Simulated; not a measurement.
# V_O(1) in ZnP₂O₆: formation energy and charge states

An O vacancy (V_O(1)) in ZnP₂O₆ (C2/c), in a supercell of 72 atoms. The energies are PBEsol results of an electronic-structure code. The number in brackets tells inequivalent sites apart, in the order of the run's input. Formation energies are given with chemical potentials of the pure elements. For O this is the O-rich limit, where the defect costs the most; other conditions shift all charge states alike. The solid line is the lowest formation energy, dotted lines continue each charge state, and the slope is the charge.

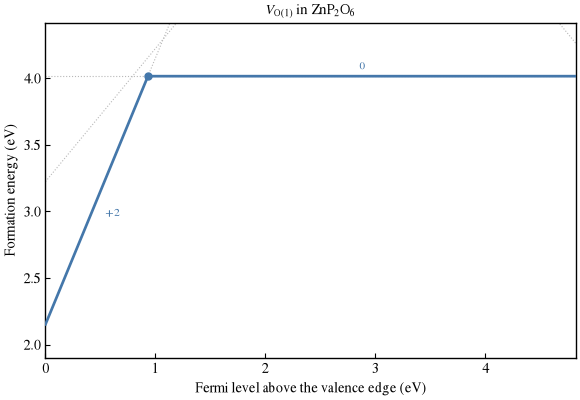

As the Fermi level rises through the gap, the lowest state goes +2 → 0. The transition level is ε(+2/0) = 0.93 eV, counted from the valence edge. +1 is never the lowest state: the defect goes from +2 straight to 0, which is called negative-U behaviour.

| charge state | formation energy at the valence edge (eV) | at the conduction edge (eV) |
| --- | --- | --- |
| +2 | 2.15 | 11.80 |
| +1 | 3.22 | 8.05 |
| 0 | 4.02 | 4.02 |
| −1 | 9.09 | 4.26 |

Charge states from +2 to −1 were run. Charged states carry corrections for the periodic images and the potential's zero, of up to 0.83 eV. The gap of 4.82 eV is that of PBEsol, which is as a rule too small; with a hybrid functional levels can move by an eV or more too. Whether ZnP₂O₆ takes this structure at room conditions isn't tested here.

Unless a measurement is named, the values are calculated.

Measured cost of this study's runs, whether or not they are used above, all on 4 threads of Arm Neoverse V2, shared host:

| run | level | formula | atoms | charge | k-mesh | cutoff | runs | wall time |
| --- | --- | --- | --- | --- | --- | --- | --- | --- |
| relaxation of atoms | PBEsol, spin-polarised | Zn8P16O47 | 71 | -1 | 1×1×1 | 420 eV | 1 | 7.5 min |
| relaxation of atoms | PBEsol | Zn8P16O47 | 71 | 0 | 1×1×1 | 420 eV | 1 | 1.8 min |
| relaxation of atoms | PBEsol, spin-polarised | Zn8P16O47 | 71 | +1 | 1×1×1 | 420 eV | 1 | 2.7 min |
| relaxation of atoms | PBEsol | Zn8P16O47 | 71 | +2 | 1×1×1 | 420 eV | 1 | 3.3 min |
| relaxation of atoms | PBEsol | ZnP2O6 | 36 | 0 | 1×1×2 | 420 eV | 1 | 7.3 s |
| SCF and bands | PBEsol | ZnP2O6 | 18 | 0 | 5×5×6 | 420 eV | 2 | 55 to 56 s each |
| SCF and fields at the nuclei, from a saved state | PBEsol, spin-polarised | Zn8P16O47 | 71 | -1 | 2×2×2 | 420 eV | 1 | 2.7 min |
| SCF, from a saved state | PBEsol | Zn8P16O47 | 71 | 0 | 2×2×2 | 420 eV | 4 | 77 to 81 s each |
| SCF and fields at the nuclei, from a saved state | PBEsol, spin-polarised | Zn8P16O47 | 71 | +1 | 2×2×2 | 420 eV | 1 | 2.4 min |
| SCF, from a saved state | PBEsol | Zn8P16O47 | 71 | +2 | 2×2×2 | 420 eV | 1 | 77 s |
| SCF | PBEsol | ZnP2O6 | 36 | 0 | 2×2×4 | 420 eV | 1 | 20 s |
| place-levels (post-processing) | PBEsol | Zn8P16O47 | 71 | 0 | – | – | 1 | 0.4 s |

Each time is that of one step. Some steps read the files of earlier runs, which need not all be listed here.
